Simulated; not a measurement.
# GaNi (Pm-3m): heat capacity C_V against temperature, fitted and tested on a withheld row

The database entry behind the starting cell differs from later determinations by our own check (about 0.2 % long), so it need not match the best structure at ambient conditions.

System: GaNi (Pm-3m), 1 Ga and 1 Ni in the cell. Cell as run: a = 2.873, b = 2.873, c = 2.873 Å, angles 90.0, 90.0, 90.0°, 2 atoms. From the study “GaNi (Pm-3m): from the cell to its phonons”.

Method: DFT PBEsol, scalar-relativistic, plane waves, PAW. Settings shared by all rows: cutoff 420 eV, 16×16×16 k-mesh, 4×4×4 q-mesh, Methfessel-Paxton occupations, smearing width 0.15 eV. This run has no spin polarisation, although Ni can carry a moment. The phonon runs are without spin polarisation, although the cell has an odd electron count. These are harmonic frequencies at zero temperature: anharmonic shifts, linewidths and thermal expansion are left out.

Harmonic thermodynamic functions per atom, from the density of states. Interpolated from a 4×4×4 q mesh.

The table, with one value held back:

```csv
temperature (K),heat capacity C_V (J/mol-atom/K)
0,0.00
50,7.46
100,16.50
200,22.23
300,23.67
400,24.21
500,?
600,24.61
700,24.70
800,24.76
900,24.80
1000,24.82
```

Q: What heat capacity C_V should the row at temperature = 500 K hold? Fit a suitable law to the other rows.

**Law.** At high temperature the harmonic heat capacity approaches 3R as C_V = 3R (1 − Θ²/20T² + b/T⁴), a parabola in 1/T², with Θ the second-moment Debye temperature. Only rows above 0.85 × 3R are used. In symbols, C_V = c0 + c1 w + c2 w², w = 10⁴/T², with heat capacity C_V in J/mol-atom/K.

**Fit.** Least squares on 8 rows gives c0 = 24.9427, c1 = -11.9709 and c2 = 4.4841.

```csv
temperature (K),w,computed,fit,computed − fit
200,0.25,22.23,22.230,0.000
300,0.11111,23.67,23.668,0.002
400,0.0625,24.21,24.212,-0.002
600,0.027778,24.61,24.614,-0.004
700,0.020408,24.70,24.700,0.000
800,0.015625,24.76,24.757,0.003
900,0.012346,24.80,24.796,0.004
1000,0.01,24.82,24.823,-0.003
```

The intercept, 24.94, stands against 3R = 24.94 J/(mol K). From the linear term, Θ = √(−20 × 10⁴ c1 / c0) = 310 K.

**Prediction.** At temperature = 500 K, w = 0.04, so the law predicts 24.471 J/mol-atom/K. The computed value is 24.47 J/mol-atom/K, within one unit of its last digit of the prediction. The row lies between fitted rows, so this is an interpolation. The miss is of the size of the rounding of the printed values.

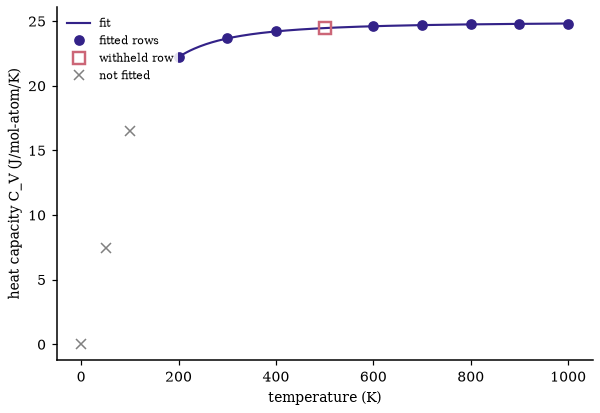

The rows, the fitted law and the withheld row.

Cost of the run (DFPT phonons, PBEsol, GaNi, 2 atoms, k-mesh 16×16×16, cutoff 420 eV, q-mesh 4×4×4): 15 min of wall time on 4 threads of Arm Neoverse N1, shared host.

[Logs are printed without paths, hosts, clocks, repeated set-up lines and the standing remarks that a program may print on its own settings, such as how far it seeks lower states.]

[Hosts, paths, dates, database ids (printed as entryN), source tags and the programs' standing remarks are cut or masked in the printed files.]
